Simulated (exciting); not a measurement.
# NaI: the Na K edge from the Bethe–Salpeter equation

Wanted: the near-edge spectrum and the bound core excitons at the Na K edge of NaI.

Main program and level: exciting sodium; X-ray absorption, core-level Bethe-Salpeter equation, exchange and statically screened direct term, Tamm-Dancoff, all-electron LAPW+lo PBEsol.

## 1. The starting structure

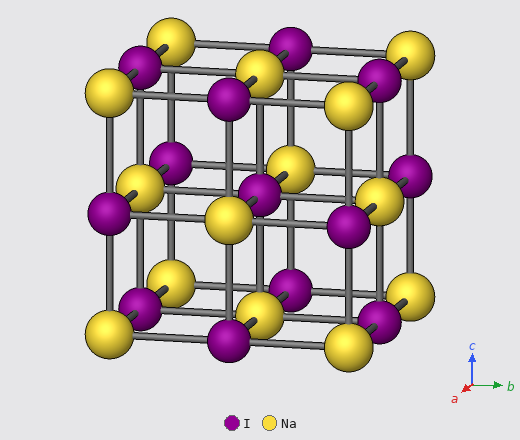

The starting structure, seen slightly off an axis (iodine purple, sodium yellow). This picture shows the conventional cell, with its axes. Some periodic images of atoms are drawn too.

Structure file:

```
I Na
1.0
     0.00000    3.23640    3.23640
     3.23640    0.00000    3.23640
     3.23640    3.23640    0.00000
I Na
1 1
Direct
  0.50000 0.50000 0.50000
  0.00000 0.00000 0.00000
```

Differences between curves are given as r.m.s. difference over r.m.s. height.

## 2. Ground state

The species files are the program's own, with muffin-tin radii set in the input.

The input, input.xml:

```
<input>
  <title>NaI</title>
  <structure speciespath="." autormt="false" epslat="1.0e-5">
    <crystal>
      <basevect>0.0000000000 6.1159096286 6.1159096286</basevect>
      <basevect>6.1159096286 0.0000000000 6.1159096286</basevect>
      <basevect>6.1159096286 6.1159096286 0.0000000000</basevect>
    </crystal>
    <species speciesfile="I.xml" rmt="2.300">
      <atom coord="0.5000000000 0.5000000000 0.5000000000"/>
    </species>
    <species speciesfile="Na.xml" rmt="2.300">
      <atom coord="0.0000000000 0.0000000000 0.0000000000"/>
    </species>
  </structure>
  <groundstate do="fromscratch" xctype="GGA_PBE_SOL" ngridk="4 4 4" rgkmax="7" gmaxvr="14" nempty="8" swidth="0.001" maxscl="100" epsengy="1e-5"/>
</input>
```

On the command line:

```
> OMP_NUM_THREADS=1 mpirun -n 4 exciting
```

Numbers of over 12 decimals in the logs are rounded to 6 here.

Log:

```text
EXCITING SODIUM started
********************************************************************************
* Ground-state run starting from atomic densities                              *
********************************************************************************
+ Starting initialization                                                      +
[... lattice and species ...]
 Spin treatment                             :    spin-unpolarised
 Number of Bravais lattice symmetries       :      48
[...]
+ Self-consistent loop stopped                                                 +
 STATE.OUT is written
********************************************************************************
* Groundstate module stopped                                                   *
********************************************************************************
 Total time spent (seconds)                 :        15.45
- CAUTION! Warnings have been written in file WARNING.OUT !                    -
| EXCITING SODIUM stopped                                                      =
[key lines of the parts left out:]
Total energy                               :     -7278.23899203
Fermi energy                               :         0.08126156
```

It took 16 s on 4 MPI ranks of Arm Neoverse V1, shared host.

The warnings file holds hints only, no warning.

The mesh shows a gap of 3.50 eV. Core levels (Dirac, from the valence top):

```csv
atom,level,energy (eV)
Na,1s1/2,-1024.5
```

## 3. A richer basis for the empty states

Each species file gets more local orbitals, built from u and its energy derivative at 0.15 Ha and u at 0.9 Ha.

input.xml is that of step 2.

The input, SPECIES.xml, added lines:

```
<lo l="L">  <!-- L = 0, 1, 2 -->
  <wf matchingOrder="0" trialEnergy="0.1500" searchE="false"/>
  <wf matchingOrder="1" trialEnergy="0.1500" searchE="false"/>
  <wf matchingOrder="0" trialEnergy="0.9000" searchE="false"/>
</lo>
```

On the command line:

```
> OMP_NUM_THREADS=1 mpirun -n 4 exciting
```

Log:

```text
EXCITING SODIUM started
********************************************************************************
* Ground-state run starting from atomic densities                              *
********************************************************************************
+ Starting initialization                                                      +
[... lattice and species ...]
 Spin treatment                             :    spin-unpolarised
 Number of Bravais lattice symmetries       :      48
[...]
+ Self-consistent loop stopped                                                 +
 STATE.OUT is written
********************************************************************************
* Groundstate module stopped                                                   *
********************************************************************************
 Total time spent (seconds)                 :        15.39
- CAUTION! Warnings have been written in file WARNING.OUT !                    -
| EXCITING SODIUM stopped                                                      =
[key lines of the parts left out:]
Total energy                               :     -7278.23934040
Fermi energy                               :         0.08158349
```

Elapsed: 16 s, on 4 MPI ranks.

Against the first ground state the total energy moves by -5 meV an atom and the gap by 0.00 eV.

## 4. Screening, kernels and BSE for Na atom 2

The absorber has 6 I at 3.24 Å (octahedral, site symmetry m-3m).

Edit input.xml of step 3 so:

```diff
@@ -15,3 +15,20 @@
   </structure>
-  <groundstate do="fromscratch" xctype="GGA_PBE_SOL" ngridk="4 4 4" rgkmax="7" gmaxvr="14" nempty="8" swidth="0.001" maxscl="100" epsengy="1e-5"/>
+  <groundstate do="skip" xctype="GGA_PBE_SOL" ngridk="4 4 4" rgkmax="7" gmaxvr="14" nempty="8" swidth="0.001" maxscl="100" epsengy="1e-5"/>
+  <xs xstype="BSE" ngridk="4 4 4" ngridq="4 4 4" vkloff="0.097 0.273 0.493" rgkmax="7" nempty="29" gqmax="3" lmaxapwwf="5" lmaxemat="2" broad="0.01654" tevout="true">
+    <energywindow intv="37.340 38.957" points="440"/>
+    <screening screentype="full" nempty="50"/>
+    <BSE xas="true" xasspecies="2" xasatom="1" xasedge="K" bsetype="singlet" nstlxas="1 25"/>
+    <qpointset>
+      <qpoint>0 0 0</qpoint>
+    </qpointset>
+    <plan>
+      <doonly task="xsgeneigvec"/>
+      <doonly task="writepmatxs"/>
+      <doonly task="scrgeneigvec"/>
+      <doonly task="scrwritepmat"/>
+      <doonly task="screen"/>
+      <doonly task="scrcoulint"/>
+      <doonly task="exccoulint"/>
+    </plan>
+  </xs>
 </input>
```

The input, input.xml for the last start (plan only):

```
  <plan>
    <doonly task="bse"/>
  </plan>
```

On the command line:

```
> OMP_NUM_THREADS=1 mpirun -n 4 exciting
> OMP_NUM_THREADS=4 exciting
```

Log:

```text
| EXCITING SODIUM started for task xsgeneigvec ( 301)                          =
One-shot GS runs for BSE calculations
One-shot GS runs for k+qmt/2 grids
Info(xsgeneigvec): Generating eigenvectors for Q-point      1
Info(xsgeneigvec): Generation of eigenvectors finished
| EXCITING SODIUM started for task writepmatxs ( 320)                          =
Info(writepmatxs): Momentum matrix elements finished
| EXCITING SODIUM started for task scrgeneigvec ( 401)                         =
One-shot GS runs for BSE calculations
One-shot GS runs for k+qmt/2 grids
[...]
Info(setup_bse_block): Setting up RR part of hamiltonian
Info(setup_bse_block): Singlet spin state
Info(bse): Diagonalizing RR Hamiltonian (TDA)
Info(bse): Invoking Lapack routine ZHEEVR
      3200 eigen solutions found in the interval:
         i1=       1 i2=    3200
Info(bse): Writing excition energies and oscillator strengths to text file.
Info(makespectrum_dist): Making spectrum using formula for coupling with time reversed AR basis.
Info(makespectrum_dist): Using formalism for vanishing momentum transfer.
Info(writederived): Writing quantities derived from the macroscopic dielectric function.
Info(bselauncher): Spectrum finished for iqmt=  1
Info(bselauncher): All done for BSE type singlet
```

It took 9.4 min on 4 MPI ranks.

Wall time by task: xsgeneigvec 4.1 s, writepmatxs 5.1 s, scrgeneigvec 2.6 s, scrwritepmat 1.9 s, screen 48 s, scrcoulint 2.9 min, exccoulint 5.2 min, bse 17 s.

The Na K spectrum of Na atom 2 (energy from the Kohn–Sham onset, core level to the lowest empty state found on the meshes used, 1028.07 eV; the ground-state mesh sets it, and the shifted mesh has its lowest transition 0.43 eV above it; Im ε scaled to the maximum of the singlet run; cut below the end of the band set):

```csv
E (eV),Im ε
-3.0,0.03
-2.0,0.05
-1.0,0.13
0.0,0.75
1.0,0.54
2.0,0.53
3.0,0.35
4.0,0.24
5.0,0.21
6.0,0.27
7.0,0.23
8.0,0.21
9.0,0.21
10.0,0.19
11.0,0.16
12.0,0.15
13.0,0.14
14.0,0.13
15.0,0.21
16.0,0.29
17.0,0.22
18.0,0.20
19.0,0.15
```

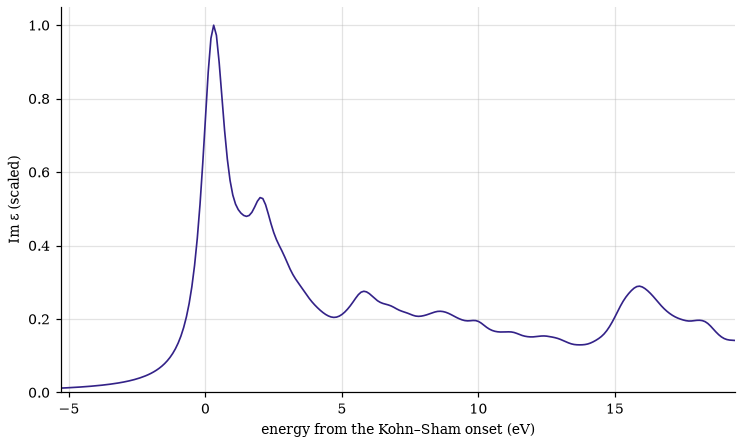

The Na K edge of Na atom 2.

Maxima (height): 0.3 eV (1.00), 2.0 eV (0.53), 5.8 eV (0.28), 8.6 eV (0.22) and 15.9 eV (0.29).

The Hamiltonian has 3200 rows. The lowest groups of eigenvalues and the brightest ones, on the scale above (the program counts from the shifted mesh's onset, 0.43 eV higher). Core spinors bring spin-forbidden partners, so dark means forbidden by spin or by symmetry, and the shifted mesh splits states that symmetry would keep together:

```csv
energy (eV),states within 10 meV,relative strength
-1.865,2,dark
-0.192,2,0.051
0.118,2,0.48
0.227,2,0.89
0.280,2,1.00
0.383,2,0.61
0.520,2,0.29
2.008,2,0.29
2.202,2,0.14
```

## 5. Independent particles

Edit input.xml of step 4 so:

```diff
@@ -19,3 +19,3 @@
     <screening screentype="full" nempty="50"/>
-    <BSE xas="true" xasspecies="2" xasatom="1" xasedge="K" bsetype="singlet" nstlxas="1 25"/>
+    <BSE xas="true" xasspecies="2" xasatom="1" xasedge="K" bsetype="IP" nstlxas="1 25"/>
     <qpointset>
@@ -24,9 +24,3 @@
     <plan>
-      <doonly task="xsgeneigvec"/>
-      <doonly task="writepmatxs"/>
-      <doonly task="scrgeneigvec"/>
-      <doonly task="scrwritepmat"/>
-      <doonly task="screen"/>
-      <doonly task="scrcoulint"/>
-      <doonly task="exccoulint"/>
+      <doonly task="bse"/>
     </plan>
```

On the command line:

```
> OMP_NUM_THREADS=4 exciting
```

Log:

```text
| EXCITING SODIUM started for task bse ( 445)                                  =
Info(bselauncher): Init time:    0.655418
Info(bselauncher): Setting up and diagonalizing BSE Hamiltonian.
Info(bselauncher): Using momentum transfer vectors from list :   1 to  1
Info(bselauncher): Distributing qmt-points over   1 processes.
Info(bselauncher): BSE type: IP
Info(bselauncher): Momentum transfer list index: iqmt=  1
Info(bselauncher): Momentum transfer: vqmtl=   0.000   0.000   0.000
Info(bse): Inspecting occupations...
Info(setranges_modxs): Number of non-reduced k-points:       64
[...]
highest unoccupied state:  38
  Opening gap with a scissor of:      0.000/H      0.000/eV
Info(select_transitions): Number of participating transitions:    3200
Info(bse): Selecting transitions...
Info(bse):bsegap (eV):  1028.496188
Info(bse): IP requested, nothing much to do
Info(bse): Writing excition energies and oscillator strengths to text file.
Info(makespectrum_dist): Making spectrum using formula for coupling with time reversed AR basis.
Info(makespectrum_dist): Using formalism for vanishing momentum transfer.
Info(writederived): Writing quantities derived from the macroscopic dielectric function.
Info(bselauncher): Spectrum finished for iqmt=  1
Info(bselauncher): All done for BSE type IP
```

Wall time 1.5 s (4 threads).

Maxima (height): 4.7 eV (0.36), 7.1 eV (0.29) and 10.8 eV (0.29); the curve is highest at the end of the window. Against the singlet run the r.m.s. difference is 77 %. The highest maximum lies at 4.7 eV (0.36), against 0.3 eV (1.00).

## 6. Exchange alone

Edit input.xml of step 5 so:

```diff
@@ -19,3 +19,3 @@
     <screening screentype="full" nempty="50"/>
-    <BSE xas="true" xasspecies="2" xasatom="1" xasedge="K" bsetype="IP" nstlxas="1 25"/>
+    <BSE xas="true" xasspecies="2" xasatom="1" xasedge="K" bsetype="RPA" nstlxas="1 25"/>
     <qpointset>
```

On the command line:

```
> OMP_NUM_THREADS=4 exciting
```

Log:

```text
| EXCITING SODIUM started for task bse ( 445)                                  =
Info(bselauncher): Init time:    0.655974
Info(bselauncher): Setting up and diagonalizing BSE Hamiltonian.
Info(bselauncher): Using momentum transfer vectors from list :   1 to  1
Info(bselauncher): Distributing qmt-points over   1 processes.
Info(bselauncher): BSE type: RPA
Info(bselauncher): Momentum transfer list index: iqmt=  1
Info(bselauncher): Momentum transfer: vqmtl=   0.000   0.000   0.000
Info(bse): Inspecting occupations...
Info(setranges_modxs): Number of non-reduced k-points:       64
[...]
Info(setup_bse_block): Setting up RR part of hamiltonian
Info(setup_bse_block): Using RPA approximation
Info(bse): Diagonalizing RR Hamiltonian (TDA)
Info(bse): Invoking Lapack routine ZHEEVR
      3200 eigen solutions found in the interval:
         i1=       1 i2=    3200
Info(bse): Writing excition energies and oscillator strengths to text file.
Info(makespectrum_dist): Making spectrum using formula for coupling with time reversed AR basis.
Info(makespectrum_dist): Using formalism for vanishing momentum transfer.
Info(writederived): Writing quantities derived from the macroscopic dielectric function.
Info(bselauncher): Spectrum finished for iqmt=  1
Info(bselauncher): All done for BSE type RPA
```

The job ended after 18 s (4 threads).

Maxima (height): 4.7 eV (0.36), 7.1 eV (0.28) and 10.8 eV (0.29); the curve is highest at the end of the window. The spectrum is that of the independent-particle run within 1 %.

## 7. Coarser mesh

Changed against the first singlet run: k mesh from 4×4×4 to 2×2×2.

Edit input.xml of step 6 so:

```diff
@@ -16,6 +16,6 @@
   <groundstate do="skip" xctype="GGA_PBE_SOL" ngridk="4 4 4" rgkmax="7" gmaxvr="14" nempty="8" swidth="0.001" maxscl="100" epsengy="1e-5"/>
-  <xs xstype="BSE" ngridk="4 4 4" ngridq="4 4 4" vkloff="0.097 0.273 0.493" rgkmax="7" nempty="29" gqmax="3" lmaxapwwf="5" lmaxemat="2" broad="0.01654" tevout="true">
+  <xs xstype="BSE" ngridk="2 2 2" ngridq="2 2 2" vkloff="0.097 0.273 0.493" rgkmax="7" nempty="29" gqmax="3" lmaxapwwf="5" lmaxemat="2" broad="0.01654" tevout="true">
     <energywindow intv="37.340 38.957" points="440"/>
     <screening screentype="full" nempty="50"/>
-    <BSE xas="true" xasspecies="2" xasatom="1" xasedge="K" bsetype="RPA" nstlxas="1 25"/>
+    <BSE xas="true" xasspecies="2" xasatom="1" xasedge="K" bsetype="singlet" nstlxas="1 25"/>
     <qpointset>
@@ -24,3 +24,9 @@
     <plan>
-      <doonly task="bse"/>
+      <doonly task="xsgeneigvec"/>
+      <doonly task="writepmatxs"/>
+      <doonly task="scrgeneigvec"/>
+      <doonly task="scrwritepmat"/>
+      <doonly task="screen"/>
+      <doonly task="scrcoulint"/>
+      <doonly task="exccoulint"/>
     </plan>
```

The input, input.xml for the last start (plan only):

```
  <plan>
    <doonly task="bse"/>
  </plan>
```

On the command line:

```
> OMP_NUM_THREADS=1 mpirun -n 4 exciting
> OMP_NUM_THREADS=4 exciting
```

Log:

```text
| EXCITING SODIUM started for task xsgeneigvec ( 301)                          =
One-shot GS runs for BSE calculations
One-shot GS runs for k+qmt/2 grids
Info(xsgeneigvec): Generating eigenvectors for Q-point      1
Info(xsgeneigvec): Generation of eigenvectors finished
| EXCITING SODIUM started for task writepmatxs ( 320)                          =
Info(writepmatxs): Momentum matrix elements finished
| EXCITING SODIUM started for task scrgeneigvec ( 401)                         =
One-shot GS runs for BSE calculations
One-shot GS runs for k+qmt/2 grids
[...]
Info(setup_bse_block): Setting up RR part of hamiltonian
Info(setup_bse_block): Singlet spin state
Info(bse): Diagonalizing RR Hamiltonian (TDA)
Info(bse): Invoking Lapack routine ZHEEVR
       400 eigen solutions found in the interval:
         i1=       1 i2=     400
Info(bse): Writing excition energies and oscillator strengths to text file.
Info(makespectrum_dist): Making spectrum using formula for coupling with time reversed AR basis.
Info(makespectrum_dist): Using formalism for vanishing momentum transfer.
Info(writederived): Writing quantities derived from the macroscopic dielectric function.
Info(bselauncher): Spectrum finished for iqmt=  1
Info(bselauncher): All done for BSE type singlet
```

Run time: 62 s. Hardware: 4 MPI ranks.

Wall time by task: xsgeneigvec 3.2 s, writepmatxs 2.1 s, scrgeneigvec 1.5 s, scrwritepmat 1.7 s, screen 4.6 s, scrcoulint 4.8 s, exccoulint 40 s, bse 0.8 s.

These settings are cheaper. The spectrum differs from the singlet run by 19 % r.m.s. The highest maximum lies at 0.7 eV (0.80), against 0.3 eV (1.00). The first bright state moves from -0.19 to -0.14 eV. The lowest bare transition of this run lies at 1.29 eV, against 0.43. A coarse mesh samples few band energies, and it inflates the long-range part of the attraction.

```csv
E (eV),first run,this run
-4.0,0.02,0.02
-3.0,0.03,0.03
-2.0,0.05,0.05
-1.0,0.13,0.14
0.0,0.75,0.58
1.0,0.54,0.69
2.0,0.53,0.52
3.0,0.35,0.35
4.0,0.24,0.25
5.0,0.21,0.27
6.0,0.27,0.24
7.0,0.23,0.19
8.0,0.21,0.24
9.0,0.21,0.26
10.0,0.19,0.15
11.0,0.16,0.17
12.0,0.15,0.16
13.0,0.14,0.13
14.0,0.13,0.13
15.0,0.21,0.23
16.0,0.29,0.28
17.0,0.22,0.28
18.0,0.20,0.23
19.0,0.15,0.13
```

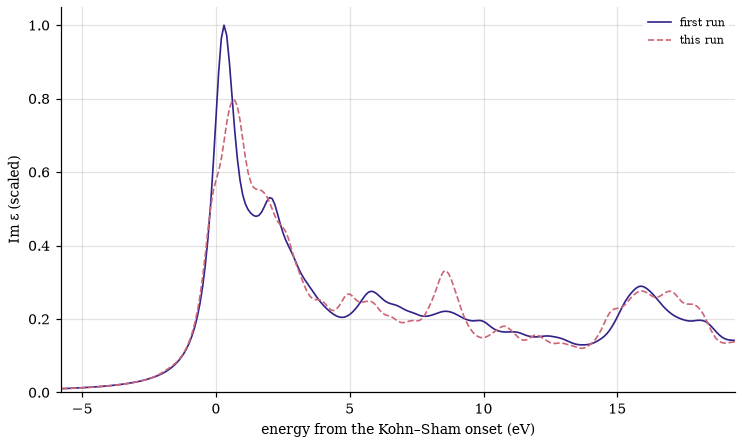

This run beside the first singlet run.

## 8. From independent particles to the full kernel

```csv
level,curve passes 0.15 (eV),highest maximum (eV),its height
IP,2.9,4.7,0.36
RPA,2.9,4.7,0.36
singlet,-0.9,0.3,1.00
```

```csv
E (eV),IP,RPA,singlet
-3.0,0.01,0.01,0.03
-2.0,0.01,0.01,0.05
-1.0,0.01,0.01,0.13
0.0,0.02,0.02,0.75
1.0,0.05,0.05,0.54
2.0,0.13,0.13,0.53
3.0,0.17,0.17,0.35
4.0,0.29,0.29,0.24
5.0,0.35,0.35,0.21
6.0,0.24,0.24,0.27
7.0,0.28,0.28,0.23
8.0,0.27,0.27,0.21
9.0,0.24,0.24,0.21
10.0,0.28,0.28,0.19
11.0,0.28,0.28,0.16
12.0,0.24,0.24,0.15
13.0,0.23,0.23,0.14
14.0,0.20,0.20,0.13
15.0,0.16,0.16,0.21
16.0,0.18,0.18,0.29
17.0,0.28,0.28,0.22
18.0,0.34,0.34,0.20
19.0,0.38,0.38,0.15
```

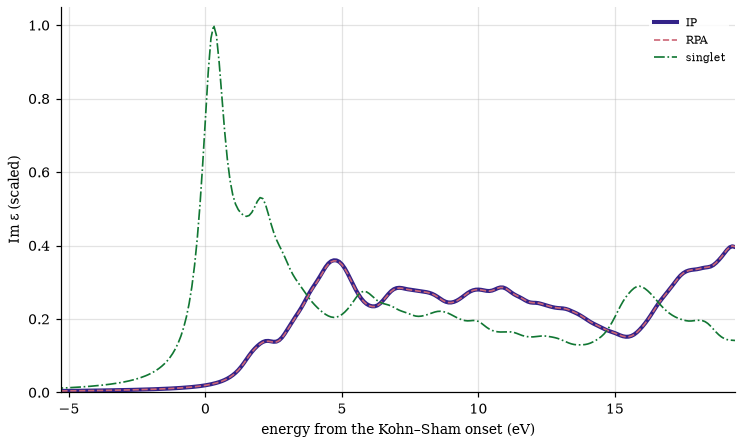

The spectrum at each level.

## 9. Outcome

```yaml
absorber_and_edge: Na K, atom 2
surroundings: 6 I at 3.24 Å (octahedral, site symmetry m-3m)
first_bright_state: -0.19 eV from the Kohn–Sham onset, on this mesh
highest_maximum: 0.3 eV
cost_of_the_bse_run: 9.4 min on 4 MPI ranks of Arm Neoverse V1, shared host; the last task ran on as many threads
```

**Reading.** Is a core exciton bound? Undecided on this mesh: the first bright state (over 5 % of the brightest) lies at -0.19 eV from the Kohn–Sham onset and at -0.62 eV from the lowest bare transition of its own mesh; weaker or dark states reach down to -1.86 eV. Exchange alone changes the independent-particle spectrum by 0.3 % r.m.s. With 64 k points the binding energies are rough, and fine structure above the first lines is partly noise of the mesh. Exchange and the short-range direct term aren't converged in the kernel cutoff. The zero comes from the unshifted 4×4×4 ground-state mesh; it is exact only where the band minimum lies on that mesh. The Kohn–Sham onset, 1028 eV, is no photon energy (tabulated edge of the element: 1070.8 eV): the scale needs a rigid shift. Bands and screening come from semilocal DFT, whose small gap overscreens. Vibrations and energy-dependent lifetimes are left out. The structure is a published determination, not relaxed.

[Banner, clock and machine lines of the logs are left out without a mark of their own.]

[Logs are printed without paths, hosts, clocks, repeated set-up lines and the standing remarks that a program may print on its own settings, such as how far it seeks lower states.]

[Hosts, paths, dates, database ids (printed as entryN), source tags and the programs' standing remarks are cut or masked in the printed files.]
